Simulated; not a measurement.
A series of runs on NaI (Fm-3m).

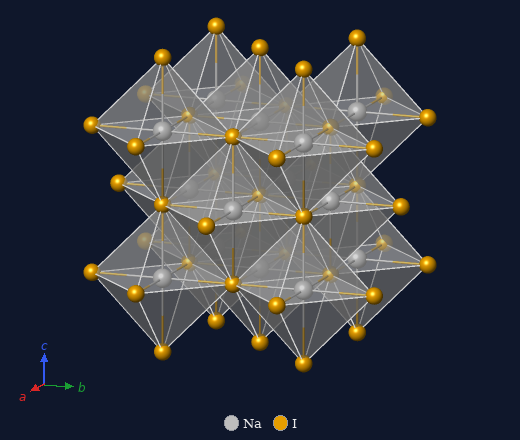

The structure (sodium light grey, iodine orange). Some periodic images of atoms are drawn too.

```cif
data_structure
_symmetry_space_group_name_H-M 'P 1'
_symmetry_Int_Tables_number 1
_cell_length_a 4.5770
_cell_length_b 4.5770
_cell_length_c 4.5770
_cell_angle_alpha 60.000
_cell_angle_beta 60.000
_cell_angle_gamma 60.000
_cell_volume 67.80
loop_
_atom_site_label
_atom_site_type_symbol
_atom_site_fract_x
_atom_site_fract_y
_atom_site_fract_z
_atom_site_occupancy
Na1 Na 0.00000 0.00000 0.00000 1
I2 I 0.50000 0.50000 0.50000 1
```

The cell and positions come from the Crystallography Open Database and are kept as given unless a step says otherwise. Spin-orbit coupling is left out unless a run names it.

Gaps on one mesh (6×6×6 mesh, 282 empty bands, screening to 150 eV, PAW set soft_1 files) as the start is changed. Program: an electronic-structure code.

```
                         run  exact-exchange fraction  start gap (eV)  G0W0 gap (eV)
                         PBE                        0           3.644          5.625
PBE with 30 % exact exchange                      0.3           5.689          6.471
PBE with 40 % exact exchange                      0.4           6.392          6.706
PBE with 50 % exact exchange                      0.5           7.103          6.924
PBE with 90 % exact exchange                      0.9          10.010          7.659
```

Q: Fit the last column against the exact-exchange fraction by a straight line and predict the withheld run, PBE with 15 % exact exchange (exact-exchange fraction = 0.15). How good is the prediction?

Least squares: the means are x = 0.42 and y = 6.677 eV; Σ(x − x̄)(y − ȳ) = 0.9569 and Σ(x − x̄)² = 0.428, so the slope is 2.236.

G0W0: 5.738 +2.2359 x eV, with an r.m.s. residual of 0.084 eV. It predicts 6.073 eV; the run gave 6.078 eV, a miss of +0.005 eV, 0 % of the range of the series. The miss is well under the scatter of the fit, which is partly luck.

With all rows in place the slope between neighbours lies between +1.838 and +3.02, so the series is no line and its intercept is not to be trusted.

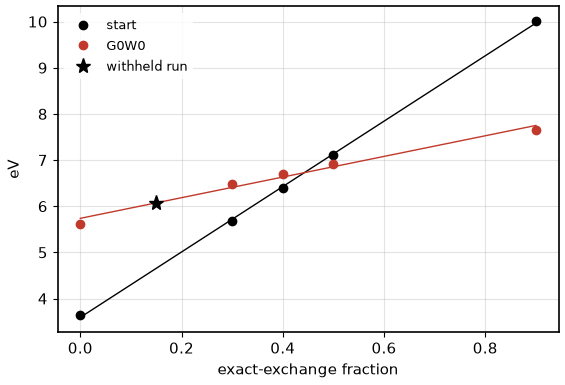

The fit and the withheld run.

The start's gap rises by 7.08 eV per unit and the G0W0 gap by 2.24 eV, 32 % of it: G0W0 removes part of the dependence on its start, not all.

Limits: not at the basis limit; no spin-orbit coupling.

Measured cost of this study's runs, whether or not they are used above (G0W0, NaI, 2 atoms, k-mesh 6×6×6, cutoff 420 eV, 282 empty bands, screening cutoff 150 eV, contour deformation), all on 1 × NVIDIA H100 80GB HBM3 (shared by up to 6 runs) with 2 threads of AMD EPYC 7R13 (Zen 3), shared host:

| level | runs | wall time |
| --- | --- | --- |
| PBE | 1 | 20 s |
| PBEh | 5 | 38 to 52 s each |

[Paths, hosts, dates, memory and timing lines, banners, echoed tables and standing remarks are left out of the program output.]

[Logs are printed without paths, hosts, clocks, repeated set-up lines and the standing remarks that a program may print on its own settings, such as how far it seeks lower states.]

[Runs of the session that timed out or met a known fault of the program may be left out.]

[Cells called generated may have been cut or substituted from an entry of the Crystallography Open Database or the Materials Project.]

[Hosts, paths, dates, database ids (printed as entryN), source tags and the programs' standing remarks are cut or masked in the printed files.]
